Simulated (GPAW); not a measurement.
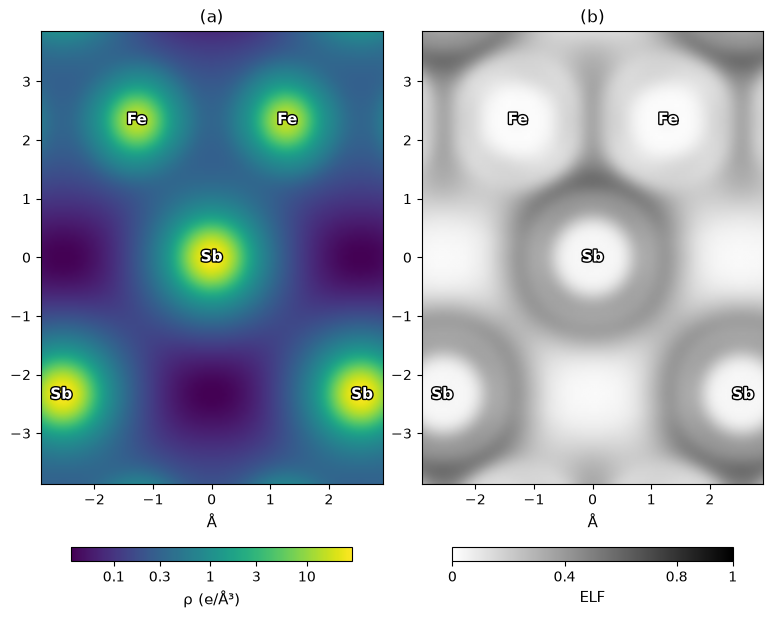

Figure. FeSb. (a) valence charge density (pseudo); (b) ELF on the (110) plane of the conventional cell.

Space group P6₃/mmc; computed pressure about −9 GPa in this cell; spin-polarised.

All numbers below come from Kohn-Sham DFT of a periodic cell, WC, PAW data sets made by gpaw-setup for the functional in GPAW 26.7.0.

In a PAW calculation such maps are meaningful between the atoms, not at the nuclei.

Input file:

```
from ase import Atoms
from ase.dft.bandgap import bandgap
from ase.io import write
from ase.units import Bohr, GPa
from gpaw import GPAW, PW, setup_paths
from gpaw.elf import elf_from_dft_calculation

setup_paths.insert(0, '.')

atoms = Atoms(['Sb', 'Sb', 'Fe', 'Fe'],
              cell=[[4.06, 0.0, 0.0],
                    [-2.03, 3.5160631394, 0.0],
                    [0.0, 0.0, 5.13]],
              scaled_positions=[[0.6666666667, 0.3333333333, 0.75],
                                [0.3333333333, 0.6666666667, 0.25],
                                [0.0, 0.0, 0.5],
                                [0.0, 0.0, 0.0]],
              pbc=True)
atoms.set_initial_magnetic_moments([0.0, 0.0, 3.0, 3.0])

calc = GPAW(mode=PW(510),
            xc='WC',
            kpts={'size': (4, 4, 3), 'gamma': True},
            occupations={'name': 'fermi-dirac', 'width': 0.01},
            nbands=40,
            convergence={'density': 1e-05, 'energy': 1e-05},
            random=True,
            maxiter=150,
            txt='gpaw.txt')
atoms.calc = calc
energy = atoms.get_potential_energy()
forces = atoms.get_forces()
stress = atoms.get_stress()
calc.write('gs.gpw')
write('result.traj', atoms)
print(f'Energy: {energy:.6f} eV')
print('Forces (eV/A):')
print(forces.round(4))
print('Stress (GPa):', (stress / GPa).round(3))
print('Moments:', calc.get_magnetic_moments().round(3))
print('Fermi level:', round(calc.get_fermi_level(), 4), 'eV')
print(f'Gap: {bandgap(calc)[0]:.4f} eV, direct: {bandgap(calc, direct=True)[0]:.4f} eV')

# fields on the real-space grid
write('density.cube', atoms, data=calc.get_pseudo_density() * Bohr**3)
write('potential.cube', atoms, data=calc.get_electrostatic_potential())
write('spin.cube', atoms, data=(calc.get_pseudo_density(spin=0) - calc.get_pseudo_density(spin=1)) * Bohr**3)
write('elf.cube', atoms, data=elf_from_dft_calculation(calc).data)
```

Run with:

```sh
gpaw-setup -f WC Fe Sb
OMP_NUM_THREADS=1 python run.py
```

Below, planes, directions and counts refer to the conventional cell (a = 4.06 Å, b = 4.06 Å, c = 5.13 Å, α = 90.00°, β = 90.00°, γ = 120.00°).

Read the bonding off the picture.

Answer. The section cuts through Sb and Fe sites.
Fe–Fe (2.56 Å): the density is about 0.32 e/Å³ at the midpoint; the ELF is about 0.35 at the midpoint.
Fe–Sb (2.67 Å): ρ at the midpoint is about 0.36 e/Å³; the ELF reaches about 0.50 near the midpoint.
Between the atoms the lowest density in this plane is 0.04 e/Å³.

Run time: the GPAW run behind this (4 atoms in its input) took 84 s of wall time on one thread of Arm Neoverse V1. The host was shared with other jobs.
